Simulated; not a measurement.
**Single-point calculation of NbC**

The run: single-point calculation of NbC (Fm-3m, 2 atoms in the cell). Method and program: DFT revPBE, scalar-relativistic, plane waves, PAW, no spin polarisation.

The structure derives from an entry of the Crystallography Open Database. It belongs to a series of runs on one base structure; here: volume × 1.02. Figures and captions count atoms from 1; the log counts them from 0 in places.

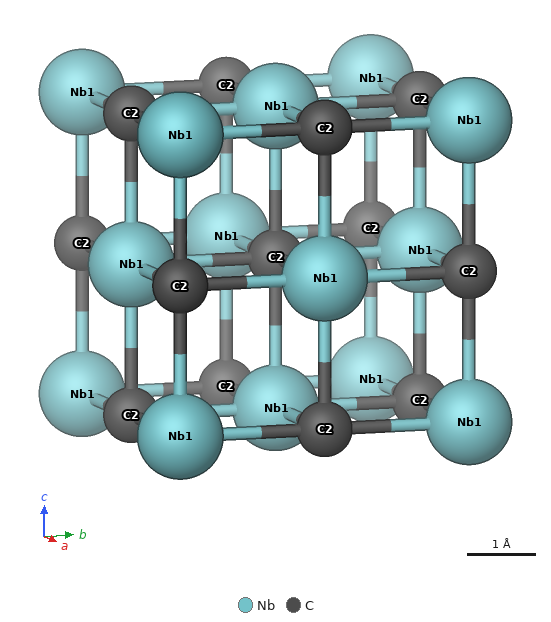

Fig. 1: The input geometry (ball-and-stick view of the cell 4 times as large as that of the calculation, set on its symmetry axes, seen slightly off an axis; atoms are numbered from 1 in the order of the input). An atom can appear more than once, as a periodic image.

Results in brief

| quantity | value |
| --- | --- |
| outcome | converged |
| space group (tolerance 0.01 Å) | Fm-3m (225) |
| electrons treated | 17 |
| free energy | −4810.1247 eV |
| Fermi energy | 17.935 eV |
| gap on the k-point mesh | none (metallic) |
| pressure | −5.43 GPa |
| largest force (length of the vector) | under 0.001 eV/Å |
| hardware | 4 threads of Arm Neoverse V1, 24 GiB of memory available, shared host |
| wall time | 0.51 s (CPU time 1.3 s) |
| peak memory | 0.28 GiB |

Notes

The cell is under a tension of 5.4 GPa at this level, so it is not at its equilibrium volume.

The input
```yaml
crystal:
  lattice:
    - [0.0, 2.263646193, 2.263646193]
    - [2.263646193, 0.0, 2.263646193]
    - [2.263646193, 2.263646193, 0.0]
  atoms:
    - { symbol: Nb, position: [0.0, 0.0, 0.0] }
    - { symbol: C, position: [0.5, 0.5, 0.5] }
basis:
  ecutwfc: 420
  ecutrho_ratio: 4
kpoints:
  mp_grid: { grid: [10, 10, 10] }
hamiltonian:
  xc: revpbe
scf:
  occupations: { method: gaussian, width: 0.05 }
output:
  forces: true
  stress: true
  eigenvalues: true
```

Launched with:
```bash
dft run input.yaml --threads 4 --pin off --max-ram 8192MiB --backend cpu --events-out ev --progress --plain --runs-dir out
```

The program's output
```
Engine: dft, aarch64-unknown-linux-gnu
Pseudopotentials: kind: paw
Pseudopotential: Nb, paw, valence charge 13, recommended cutoff 420 eV (normal), Nb.paw
Pseudopotential: C, paw, valence charge 4, recommended cutoff 420 eV (normal), C.paw
Functional definition: revPBE
  parameter kappa = 1.245
  parameter beta = 0.06672455060314922
  exchange = pbe_x(kappa = kappa, mu = beta*pi^2/3)
  correlation = pbe_c(beta = beta)
Crystal: 2 atoms, lattice volume = 23.198 Å³
Basis set: ecut = 420 eV, 459 PW (Γ), exchange–correlation on 48×48×48 points (8 copies of the dense FFT grid, shifted against one another)
Bands: 13, of which v1, the nominal top of the filled ones, is band 9 counted from 1 (8 counted from 0)
Symmetry: 48 space group operations
Space group: Fm-3m (ITA 225), of the structure as read, at distance tolerance 2.9e-5 Å
k-points: 47 of 1000
Non-local potential: Nb, projectors of the file, l = 0: 3, l = 1: 2, l = 2: 2, l = 3: 1
Non-local potential: C, projectors of the file, l = 0: 2, l = 1: 2, l = 2: 1
PAW form: soft (Blöchl's): semilocal exchange-correlation on the pseudo side does not see the compensation charge
PAW frozen core: Nb, regenerated for the run's functional, and the local potential with it (the file was generated under x = pbe(κ = 0.804, μ = 0.2195149727645171), c = pbe(β = 0.06672455060314922))
PAW frozen core: C, regenerated for the run's functional, and the local potential with it (the file was generated under x = pbe(κ = 0.804, μ = 0.2195149727645171), c = pbe(β = 0.06672455060314922))
PAW one-centre angular grid: Nb, 590 points (default); XC on 64 Gauss nodes
PAW one-centre angular grid: C, 110 points (default); XC on 64 Gauss nodes
Initial density: superposition of atomic densities (neutral atoms: chi_scale 0, normalization atom), corrected by the library's trained network
Initial wavefunctions: pseudopotential atomic-orbital guess
Functional: x = revpbe(κ = 1.245, μ = 0.2195149727645171), c = pbe(β = 0.06672455060314922)
SCF iter   1: F=—  HF=-4810.125487 eV  |F-HF|=—  |Δ(HF+E_count)|=         —  Δρ=3.80e-3  dr2=3.88e-3  ethr=1.77e-3  ⟨swp⟩=5.2  Hψ=3199  notcnv=0
preconditioner: auto → none  [insulator: Δε(μ)=0.298 eV  Ē_g=9.074 eV  σ=0.050 eV  W_gap=0.89  n_scr=8 (ndim 8)  ℏωp=23.1 eV  f_vac=0.000  D(μ)=0.60/eV (n_scr^D=0)  ε∞_Penn≈7.5]
SCF iter   2: F=—  HF=-4810.124832 eV  |F-HF|=—  |Δ(HF+E_count)|=   6.55e-4  Δρ=1.86e-3  dr2=8.60e-4  ethr=2.28e-5  ⟨swp⟩=1.4  Hψ=1052  notcnv=0
SCF iter   3: F=—  HF=-4810.124747 eV  |F-HF|=—  |Δ(HF+E_count)|=   8.51e-5  Δρ=1.61e-4  dr2=4.78e-6  ethr=5.06e-6  ⟨swp⟩=2.1  Hψ=711  notcnv=0
SCF iter   4: F=—  HF=-4810.124743 eV  |F-HF|=—  |Δ(HF+E_count)|=   3.26e-6  Δρ=3.37e-5  dr2=1.05e-7  ethr=2.81e-8  ⟨swp⟩=2.0  Hψ=949  notcnv=0
iter 5 did not close the SCF: its close was put off for the readings that it lacked (scf_convergence_deferred on its scf_iter line)
SCF iter   5: F=-4810.124744 eV  HF=-4810.124744 eV  |F-HF|=9.61e-9  |Δ(HF+E_count)|=   1.04e-7  Δρ=8.75e-6  dr2=4.43e-9  ethr=6.20e-10  ⟨swp⟩=2.2  Hψ=836  notcnv=0
SCF iter   6: F=-4810.124744 eV  HF=-4810.124744 eV  |F-HF|=7.28e-12  |Δ(HF+E_count)|=   1.03e-8  Δρ=2.69e-7  dr2=5.28e-12  ethr=2.61e-11  ⟨swp⟩=3.1  Hψ=2109  notcnv=0
SCF 1 converged in 6 iterations: F = -4810.124744 eV  dr2 = 5.28e-12
  greatest PAW one-centre occupation: 0.999 electrons in one spin orbital (limit 2), on the Nb atom at site 0 (counted from 0), in its partial waves of l = 0
```

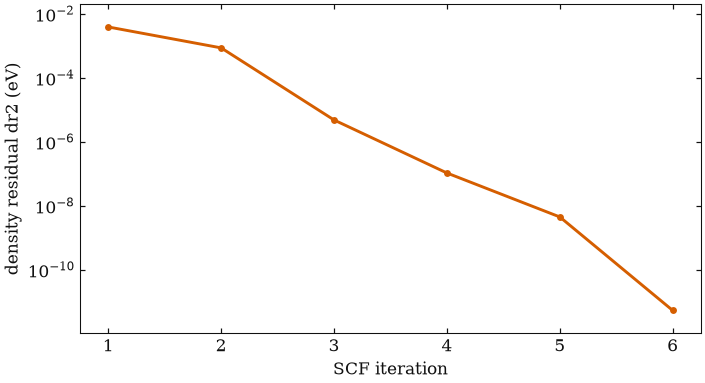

Fig. 2: Convergence of the self-consistent field: density residual dr2 against the SCF iteration. The residual falls at every step.

```
SCF converged after 6 iterations
Free energy (F): -4810.124744 eV
Harris-Foulkes:  -4810.124744 eV  (|F-HF|=7.28e-12)
Internal energy: -4810.124014 eV  (E = F + TS)
E sigma→0 (E₀):  -4810.124379 eV
Entropy (-TS):   -0.000729 eV (-0.365 meV/atom)
Fermi energy:    17.934504 eV
--- Per-component energies (eV) ---
  E_band       = -44.928845
  E_kinetic    = 481.492194
  E_local      = -723.296753  (includes V_loc(G=0)·N_el)
  E_nonlocal   = 142.463485
  E_hartree    = 219.595036
  E_xc         = -224.495796
  E_vxc        = -273.495692  (∫ρ·V_xc dr)
  E_paw        = -3176.669969  (= ΣΔE_a)
  E_vpaw       = -111.282138  (= ΣTr[D̂ρ^β])
  E_aug_tail   = 0.000010  (compensation charges beyond the density's cutoff)
  E_ewald      = -1529.138663
  E_core_change = -0.073560  (= ΣΔE_core)
  E_smearing   = -0.000729  (= −TS)
  E_closure    = 0.000000  (closes the sum)
  Σ components = -4810.124744   (vs F -4810.124744, Δ=0.00e0)
--- Forces (eV/Å), atoms counted from 1 ---
  atom   1  Nb    -0.00000000     0.00000000     0.00000000
  atom   2  C      0.00000000     0.00000000     0.00000000
  max |Σ_I F_I| component: 2.50e-30 eV/Å
--- Stress (GPa, compression-positive) ---
       -5.433725       0.000000       0.000000
        0.000000      -5.433725       0.000000
        0.000000       0.000000      -5.433725
  P = ⅓ Tr σ = -5.4337 GPa (-54.337 kbar)
--- Band table (eV; the first three rows and the last of 47) ---
  k-point 0: bands = ["-37.7588", "-13.5048", "-13.5048", "-13.5048", "4.8009", "16.8226", "16.8226", "16.8226", "17.8772", "17.8772", "17.8772", "18.3796", "18.3796"]
  k-point 1: bands = ["-37.7503", "-13.5784", "-13.5118", "-13.5118", "5.0372", "15.8768", "16.2242", "16.2242", "17.2910", "17.2910", "18.3453", "20.0376", "20.0376"]
  k-point 2: bands = ["-37.7279", "-13.7668", "-13.5300", "-13.5300", "5.6953", "14.3269", "14.9360", "14.9360", "17.8555", "17.8555", "18.8758", "22.1060", "22.1060"]
  k-point 46: bands = ["-37.6392", "-14.0121", "-13.8917", "-13.7669", "6.8120", "13.7663", "13.8198", "13.8604", "18.7965", "20.1792", "21.1001", "22.5304", "23.4180"]
```
